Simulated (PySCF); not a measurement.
**Pu⁴⁸⁺, Pu⁴⁹⁺: ionisation energy in even-tempered 17s12p9d4f3g**

Each state of plutonium is computed at each level; their differences give the ionisation energy. How far do the methods differ?

The numbers are computed with PySCF 2.14.0 (unrestricted determinants in a Gaussian basis, no spin-orbit coupling in the energies), except any that are marked as measured or tabulated.

**1. What is computed**

| Property | Result |
| --- | --- |
| Element | plutonium (Z = 94) |
| Basis | an uncontracted even-tempered set (17 s from 6.1 bohr⁻², ratio 2.5; 12 p from 8 bohr⁻², ratio 2.5; 9 d from 8 bohr⁻², ratio 2.5; 4 f from 40 bohr⁻², ratio 2.7; 3 g from 59 bohr⁻², ratio 2.7) |
| Hamiltonian | no relativity, point nucleus |
| State 1 | Pu⁴⁸⁺: [Kr] 4d10, closed-shell 1S |
| State 2 | Pu⁴⁹⁺: [Kr] 4d9, 2D determinant |
| Methods | UHF, LDA, PBE, PBE0, r2SCAN, r2SCAN0, B3LYP, MP2 |
| Core shells frozen in the correlated runs | outer shells: [Ar] 3d10 (for Pu⁴⁸⁺) |

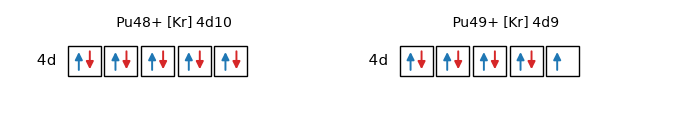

The shells outside the core, filled by Hund's rule for the drawing.

One driver process ran all states and methods and kept the integrals in memory. Each run is shown as a PySCF script that sums up its settings (the driver passes frozen orbitals as a list and adds second-order terms of double hybrids); the logs are those of the runs themselves. The driver starts from symmetry-adapted Hartree-Fock orbitals, holds the occupation by maximum overlap and uses a logarithmic radial grid for functionals, so a plain start would take other cycles.

The integrals over 153 functions and the set-up took 1.1 s of CPU time.

**2. Pu⁴⁸⁺, method by method**

#### UHF

The input, input.py:

```python
from pyscf import gto, scf, dft, mp, cc
mol = gto.M(atom="Pu 0 0 0", charge=48, spin=0, symmetry="D2h",
            basis=gto.etbs([(0, 17, 6.1, 2.5), (1, 12, 8, 2.5), (2, 9, 8, 2.5), (3, 4, 40, 2.7), (4, 3, 59, 2.7)]))
mf = scf.UHF(mol)
mf.irrep_nelec = {'Ag': (8, 8), 'B1g': (2, 2), 'B2g': (2, 2), 'B3g': (2, 2), 'B1u': (3, 3), 'B2u': (3, 3), 'B3u': (3, 3)}
mf.kernel()
```

Log:

```text
damping factor = 0
level_shift factor = 0
DIIS = <class 'pyscf.scf.diis.CDIIS'>
diis_start_cycle = 1
diis_space = 10
diis_damp = 0
SCF conv_tol = 1e-09
SCF conv_tol_grad = None
number electrons alpha = 23  beta = 23
cycle= 1 E= -25480.2475323836  delta_E= -5.46e-11  |g|= 1.15e-05  |ddm|= 5.76e-06
converged SCF energy = -25480.2475323836  <S^2> = -2.4868996e-14  2S+1 = 1
```

CPU time 16 s on a shared host, the integrals not counted.

Orbital energies by shell (radii are means over both spins):

| shell | electrons | mean orbital energy (eV) | spread (eV) | rms radius (bohr) |
| --- | --- | --- | --- | --- |
| 1s | 2 | -107990.7 | 0 | 0.0186 |
| 2s | 2 | -20849.8 | 0 | 0.0728 |
| 2p | 6 | -20236.8 | 0 | 0.0624 |
| 3s | 2 | -6985.3 | 0 | 0.176 |
| 3p | 6 | -6690.8 | 0 | 0.168 |
| 3d | 10 | -6152.3 | 0 | 0.146 |
| 4s | 2 | -3181.7 | 0 | 0.350 |
| 4p | 6 | -3041.6 | 0 | 0.348 |
| 4d | 10 | -2789.5 | 0 | 0.336 |

⟨S²⟩ = 0.000, ⟨L²⟩ = 0.00.

Spin-orbit constants on these orbitals (cm⁻¹; bare nucleus, screened nucleus, mean field): 4p 862500, 844100, 832300; 4d 190500, 170200, 166900.

A non-relativistic calculation at this Z misses sizeable relativistic shifts. The p, d and f levels are scalar averages; spin-orbit coupling splits them strongly at this Z.

#### LDA

input.py differs from the last one in:

```diff
@@ -3,3 +3,3 @@
             basis=gto.etbs([(0, 17, 6.1, 2.5), (1, 12, 8, 2.5), (2, 9, 8, 2.5), (3, 4, 40, 2.7), (4, 3, 59, 2.7)]))
-mf = scf.UHF(mol)
+mf = dft.UKS(mol, xc="LDA,VWN")
 mf.irrep_nelec = {'Ag': (8, 8), 'B1g': (2, 2), 'B2g': (2, 2), 'B3g': (2, 2), 'B1u': (3, 3), 'B2u': (3, 3), 'B3u': (3, 3)}
```

Log:

```text
damping factor = 0
level_shift factor = 0
DIIS = <class 'pyscf.scf.diis.CDIIS'>
diis_start_cycle = 1
diis_space = 10
diis_damp = 0
SCF conv_tol = 1e-09
SCF conv_tol_grad = None
number electrons alpha = 23  beta = 23
XC functionals = LDA,VWN
    P. A. M. Dirac.,  Math. Proc. Cambridge Philos. Soc. 26, 376 (1930)
    F. Bloch.,  Z. Phys. 57, 545 (1929)
    S. H. Vosko, L. Wilk, and M. Nusair.,  Can. J. Phys. 58, 1200 (1980)
cycle= 1 E= -25470.7942434575  delta_E= -0.0341  |g|= 0.0685  |ddm|= 0.181
cycle= 2 E= -25470.7942523883  delta_E= -8.93e-06  |g|= 0.00443  |ddm|= 0.00283
cycle= 3 E= -25470.7942524344  delta_E= -4.61e-08  |g|= 0.000108  |ddm|= 0.000184
cycle= 4 E= -25470.7942524345  delta_E= -5.82e-11  |g|= 1.2e-05  |ddm|= 4.12e-06
converged SCF energy = -25470.7942524345  <S^2> = -2.4868996e-14  2S+1 = 1
```

It used 2.4 s of CPU time after the integrals (shared host).

#### PBE

The input, input.py:

```python
from pyscf import gto, scf, dft, mp, cc
mol = gto.M(atom="Pu 0 0 0", charge=48, spin=0, symmetry="D2h",
            basis=gto.etbs([(0, 17, 6.1, 2.5), (1, 12, 8, 2.5), (2, 9, 8, 2.5), (3, 4, 40, 2.7), (4, 3, 59, 2.7)]))
mf = dft.UKS(mol, xc="PBE")
mf.irrep_nelec = {'Ag': (8, 8), 'B1g': (2, 2), 'B2g': (2, 2), 'B3g': (2, 2), 'B1u': (3, 3), 'B2u': (3, 3), 'B3u': (3, 3)}
mf.kernel()
```

Log:

```text
damping factor = 0
level_shift factor = 0
DIIS = <class 'pyscf.scf.diis.CDIIS'>
diis_start_cycle = 1
diis_space = 10
diis_damp = 0
SCF conv_tol = 1e-09
SCF conv_tol_grad = None
number electrons alpha = 23  beta = 23
XC functionals = PBE
    J. P. Perdew, K. Burke, and M. Ernzerhof.,  Phys. Rev. Lett. 77, 3865 (1996)
    J. P. Perdew, K. Burke, and M. Ernzerhof.,  Phys. Rev. Lett. 78, 1396 (1997)
    J. P. Perdew, K. Burke, and M. Ernzerhof.,  Phys. Rev. Lett. 77, 3865 (1996)
    J. P. Perdew, K. Burke, and M. Ernzerhof.,  Phys. Rev. Lett. 78, 1396 (1997)
cycle= 1 E= -25481.8326460165  delta_E= -0.0199  |g|= 0.0356  |ddm|= 0.126
cycle= 2 E= -25481.8326622922  delta_E= -1.63e-05  |g|= 0.00752  |ddm|= 0.00568
cycle= 3 E= -25481.8326628592  delta_E= -5.67e-07  |g|= 0.000692  |ddm|= 0.000725
cycle= 4 E= -25481.8326628611  delta_E= -1.94e-09  |g|= 5.23e-06  |ddm|= 2.28e-05
cycle= 5 E= -25481.8326628612  delta_E= -4.37e-11  |g|= 6.85e-08  |ddm|= 4.85e-07
converged SCF energy = -25481.8326628612  <S^2> = -2.1316282e-14  2S+1 = 1
```

It used 4 s of CPU time after the integrals (shared host).

#### PBE0

The input, input.py:

```python
from pyscf import gto, scf, dft, mp, cc
mol = gto.M(atom="Pu 0 0 0", charge=48, spin=0, symmetry="D2h",
            basis=gto.etbs([(0, 17, 6.1, 2.5), (1, 12, 8, 2.5), (2, 9, 8, 2.5), (3, 4, 40, 2.7), (4, 3, 59, 2.7)]))
mf = dft.UKS(mol, xc="PBE0")
mf.irrep_nelec = {'Ag': (8, 8), 'B1g': (2, 2), 'B2g': (2, 2), 'B3g': (2, 2), 'B1u': (3, 3), 'B2u': (3, 3), 'B3u': (3, 3)}
mf.kernel()
```

Log:

```text
damping factor = 0
level_shift factor = 0
DIIS = <class 'pyscf.scf.diis.CDIIS'>
diis_start_cycle = 1
diis_space = 10
diis_damp = 0
SCF conv_tol = 1e-09
SCF conv_tol_grad = None
number electrons alpha = 23  beta = 23
XC functionals = PBE0
    C. Adamo and V. Barone.,  J. Chem. Phys. 110, 6158 (1999)
    M. Ernzerhof and G. E. Scuseria.,  J. Chem. Phys. 110, 5029 (1999)
cycle= 1 E= -25482.1646212226  delta_E= -0.011  |g|= 0.0276  |ddm|= 0.0891
cycle= 2 E= -25482.1646299858  delta_E= -8.76e-06  |g|= 0.00511  |ddm|= 0.0052
cycle= 3 E= -25482.1646302235  delta_E= -2.38e-07  |g|= 0.000499  |ddm|= 0.000434
cycle= 4 E= -25482.1646302246  delta_E= -1.08e-09  |g|= 7.88e-06  |ddm|= 2.11e-05
cycle= 5 E= -25482.1646302247  delta_E= -9.09e-11  |g|= 5.2e-08  |ddm|= 9.92e-07
converged SCF energy = -25482.1646302247  <S^2> = -2.1316282e-14  2S+1 = 1
```

It used 7.8 s of CPU time after the integrals (shared host).

#### r2SCAN

The input, input.py:

```python
from pyscf import gto, scf, dft, mp, cc
mol = gto.M(atom="Pu 0 0 0", charge=48, spin=0, symmetry="D2h",
            basis=gto.etbs([(0, 17, 6.1, 2.5), (1, 12, 8, 2.5), (2, 9, 8, 2.5), (3, 4, 40, 2.7), (4, 3, 59, 2.7)]))
mf = dft.UKS(mol, xc="R2SCAN")
mf.irrep_nelec = {'Ag': (8, 8), 'B1g': (2, 2), 'B2g': (2, 2), 'B3g': (2, 2), 'B1u': (3, 3), 'B2u': (3, 3), 'B3u': (3, 3)}
mf.kernel()
```

Log:

```text
damping factor = 0
level_shift factor = 0
DIIS = <class 'pyscf.scf.diis.CDIIS'>
diis_start_cycle = 1
diis_space = 10
diis_damp = 0
SCF conv_tol = 1e-09
SCF conv_tol_grad = None
number electrons alpha = 23  beta = 23
XC functionals = R2SCAN
    J. W. Furness, A. D. Kaplan, J. Ning, J. P. Perdew, and J. Sun.,  J. Phys. Chem. Lett. 11, 8208-8215 (2020)
    J. W. Furness, A. D. Kaplan, J. Ning, J. P. Perdew, and J. Sun.,  J. Phys. Chem. Lett. 11, 9248-9248 (2020)
    J. W. Furness, A. D. Kaplan, J. Ning, J. P. Perdew, and J. Sun.,  J. Phys. Chem. Lett. 11, 8208-8215 (2020)
    J. W. Furness, A. D. Kaplan, J. Ning, J. P. Perdew, and J. Sun.,  J. Phys. Chem. Lett. 11, 9248-9248 (2020)
cycle= 1 E= -25482.4515546973  delta_E= -0.00925  |g|= 0.0187  |ddm|= 0.089
cycle= 2 E= -25482.451555731  delta_E= -1.03e-06  |g|= 0.00173  |ddm|= 0.00101
cycle= 3 E= -25482.4515557412  delta_E= -1.03e-08  |g|= 0.000161  |ddm|= 5.18e-05
cycle= 4 E= -25482.4515557414  delta_E= -1.96e-10  |g|= 7.43e-06  |ddm|= 9.67e-06
converged SCF energy = -25482.4515557414  <S^2> = -3.1974423e-14  2S+1 = 1
```

It used 8.2 s of CPU time after the integrals (shared host).

#### r2SCAN0

The input, input.py:

```python
from pyscf import gto, scf, dft, mp, cc
mol = gto.M(atom="Pu 0 0 0", charge=48, spin=0, symmetry="D2h",
            basis=gto.etbs([(0, 17, 6.1, 2.5), (1, 12, 8, 2.5), (2, 9, 8, 2.5), (3, 4, 40, 2.7), (4, 3, 59, 2.7)]))
mf = dft.UKS(mol, xc="HYB_MGGA_XC_R2SCAN0")
mf.irrep_nelec = {'Ag': (8, 8), 'B1g': (2, 2), 'B2g': (2, 2), 'B3g': (2, 2), 'B1u': (3, 3), 'B2u': (3, 3), 'B3u': (3, 3)}
mf.kernel()
```

Log:

```text
damping factor = 0
level_shift factor = 0
DIIS = <class 'pyscf.scf.diis.CDIIS'>
diis_start_cycle = 1
diis_space = 10
diis_damp = 0
SCF conv_tol = 1e-09
SCF conv_tol_grad = None
number electrons alpha = 23  beta = 23
XC functionals = HYB_MGGA_XC_R2SCAN0
    M. Bursch, H. Neugebauer, S. Ehlert, and S. Grimme.,  J. Chem. Phys. 156, 134105 (2022)
cycle= 1 E= -25482.6326464841  delta_E= -0.0053  |g|= 0.0135  |ddm|= 0.0648
cycle= 2 E= -25482.6326471365  delta_E= -6.52e-07  |g|= 0.000774  |ddm|= 0.00153
cycle= 3 E= -25482.6326471381  delta_E= -1.6e-09  |g|= 7.09e-05  |ddm|= 2.1e-05
cycle= 4 E= -25482.6326471382  delta_E= -9.82e-11  |g|= 4.29e-06  |ddm|= 2.66e-06
converged SCF energy = -25482.6326471382  <S^2> = -2.1316282e-14  2S+1 = 1
```

It used 11 s of CPU time after the integrals (shared host).

#### B3LYP

The input, input.py:

```python
from pyscf import gto, scf, dft, mp, cc
mol = gto.M(atom="Pu 0 0 0", charge=48, spin=0, symmetry="D2h",
            basis=gto.etbs([(0, 17, 6.1, 2.5), (1, 12, 8, 2.5), (2, 9, 8, 2.5), (3, 4, 40, 2.7), (4, 3, 59, 2.7)]))
mf = dft.UKS(mol, xc="B3LYP")
mf.irrep_nelec = {'Ag': (8, 8), 'B1g': (2, 2), 'B2g': (2, 2), 'B3g': (2, 2), 'B1u': (3, 3), 'B2u': (3, 3), 'B3u': (3, 3)}
mf.kernel()
```

Log:

```text
damping factor = 0
level_shift factor = 0
DIIS = <class 'pyscf.scf.diis.CDIIS'>
diis_start_cycle = 1
diis_space = 10
diis_damp = 0
SCF conv_tol = 1e-09
SCF conv_tol_grad = None
number electrons alpha = 23  beta = 23
XC functionals = B3LYP
    P. J. Stephens, F. J. Devlin, C. F. Chabalowski, and M. J. Frisch.,  J. Phys. Chem. 98, 11623 (1994)
cycle= 1 E= -25482.6474203113  delta_E= -0.0146  |g|= 0.0291  |ddm|= 0.111
cycle= 2 E= -25482.6474303292  delta_E= -1e-05  |g|= 0.00614  |ddm|= 0.00534
cycle= 3 E= -25482.6474306549  delta_E= -3.26e-07  |g|= 0.000385  |ddm|= 0.000491
cycle= 4 E= -25482.6474306555  delta_E= -5.93e-10  |g|= 9.29e-06  |ddm|= 1.11e-05
converged SCF energy = -25482.6474306555  <S^2> = -2.1316282e-14  2S+1 = 1
```

CPU time 6.6 s on a shared host, the integrals not counted.

#### MP2 (outer shells)

The input, input.py:

```python
from pyscf import gto, scf, dft, mp, cc
mol = gto.M(atom="Pu 0 0 0", charge=48, spin=0, symmetry="D2h",
            basis=gto.etbs([(0, 17, 6.1, 2.5), (1, 12, 8, 2.5), (2, 9, 8, 2.5), (3, 4, 40, 2.7), (4, 3, 59, 2.7)]))
mf = scf.UHF(mol)
mf.irrep_nelec = {'Ag': (8, 8), 'B1g': (2, 2), 'B2g': (2, 2), 'B3g': (2, 2), 'B1u': (3, 3), 'B2u': (3, 3), 'B3u': (3, 3)}
mf.kernel()
mp.UMP2(mf, frozen=14).kernel()
```

The driver printed no log here.

CPU time 4.9 s on a shared host, the integrals not counted.

With 18 electrons correlated, the MP2 correlation energy is -0.35322 hartree (-0.11776 same spin, -0.23545 opposite spin); the SCS form gives -0.32180. Largest pairs of shells: 4d-4d -0.1960, 4p-4d -0.0913, 4s-4d -0.0266, 4p-4p -0.0254, 4s-4p -0.0120.

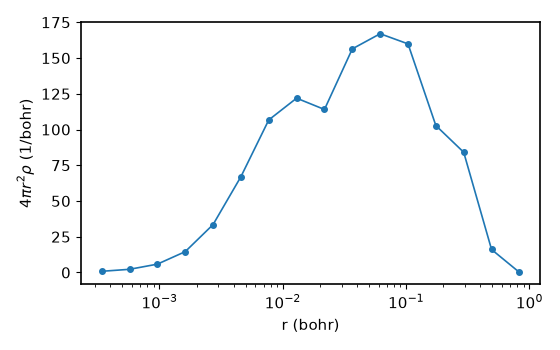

Radial density 4πr²ρ of Pu⁴⁸⁺ at UHF, at 16 stored radii joined by straight lines.

[end of part 1 of 2]
